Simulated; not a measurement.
This input was run:

```
crystal:
  lattice:
    - [2.215499013, -10.234291802, 0.0]
    - [2.215499013, 10.234291802, 0.0]
    - [0.0, 0.0, 4.4082193122]
  atoms:
    - { symbol: Tl, position: [0.4192340427, 0.5807659573, 0.5] }
    - { symbol: Tl, position: [0.5807659573, 0.4192340427, 0.5] }
    - { symbol: Si, position: [0.0, 0.0, 0.0] }
    - { symbol: I, position: [0.1482538781, 0.8517461219, 0.0] }
    - { symbol: I, position: [0.8517461219, 0.1482538781, 0.0] }
basis:
  ecutwfc: 420
kpoints:
  mp_grid: { grid: [10, 10, 10] }
  band_path:
    path:
      - [[0.0, 0.0, 0.0], [-0.5, 0.5, 0.0], [-0.26171568, 0.73828432, 0.0]]
      - [[0.26171568, 0.26171568, 0.0], [0.0, 0.0, 0.0], [0.0, 0.0, 0.5], [0.26171568, 0.26171568, 0.5]]
      - [[-0.26171568, 0.73828432, 0.5], [-0.5, 0.5, 0.5], [-0.5, 0.5, 0.0]]
      - [[0.0, 0.0, 0.0], [0.0, 0.5, 0.0], [0.0, 0.5, 0.5], [0.0, 0.0, 0.5], [-0.5, 0.5, 0.5]]
    npoints: 14
hamiltonian:
  xc: pbe
scf:
  occupations: { method: gaussian, width: 0.1 }
  n_extra_bands: 12
output:
  forces: true
  stress: true
  eigenvalues: true
  populations: true
  dos: { projected: true, de: 0.02, nscf_kmesh: { grid: [12, 12, 12] } }
  bader: true
  write_density: true
  write_potential: true
  elf: true
  volumetric_format: npy
```

Run as:
```bash
dft run input.yaml --threads 1 --pin off --max-ram 2560MiB --backend cpu --events-out ev --progress --plain --runs-dir out
```

What does the calculation give for the electronic structure? The path is Γ–Y–C0|Σ0–Γ–Z–A0|E0–T–Y|Γ–S–R–Z–T.

A metal: 2 bands cross the Fermi level along this path. Bands cross the Fermi level on Y–C0, Σ0–Γ, Γ–Z, Z–A0, E0–T, T–Y, Γ–S, S–R and R–Z, and not on Γ–Y and Z–T. At Z the nearest levels lie 1.17 eV below and 0.50 eV above the Fermi level.

The structure is an invented one, so it need not be a known or stable phase. Spin-orbit coupling is left out, which matters for Tl.

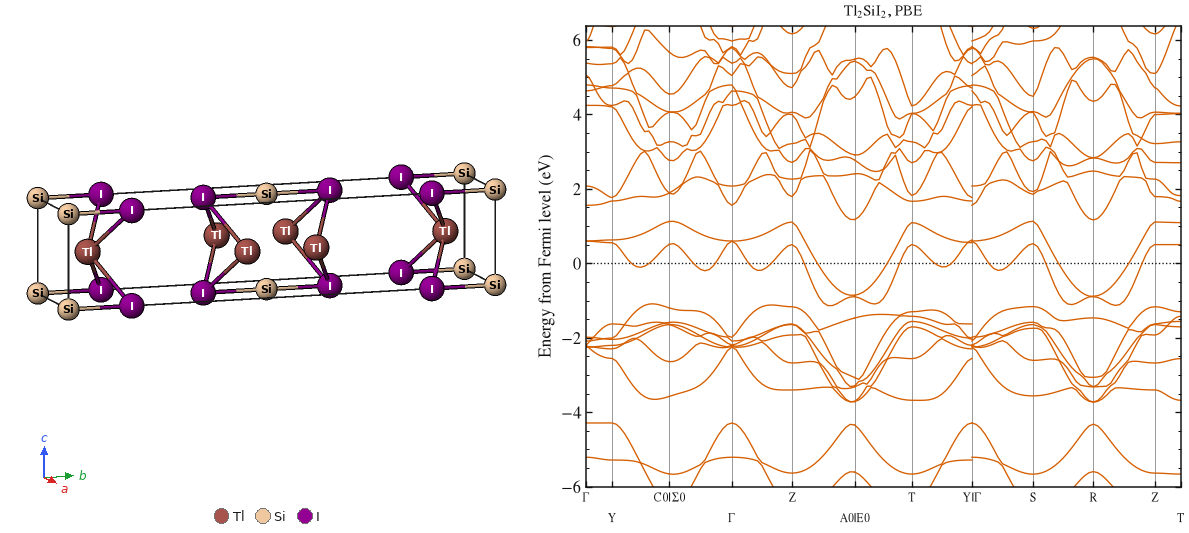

Band structure, beside the structure. Energies are counted from the Fermi level.

Timing: the PBE single point behind this (5 atoms in its input) needed 5.3 min of wall time on one thread of Arm Neoverse V1, with a peak memory of 1.8 GiB. The host was shared, so the time is rough. The program was a development build.
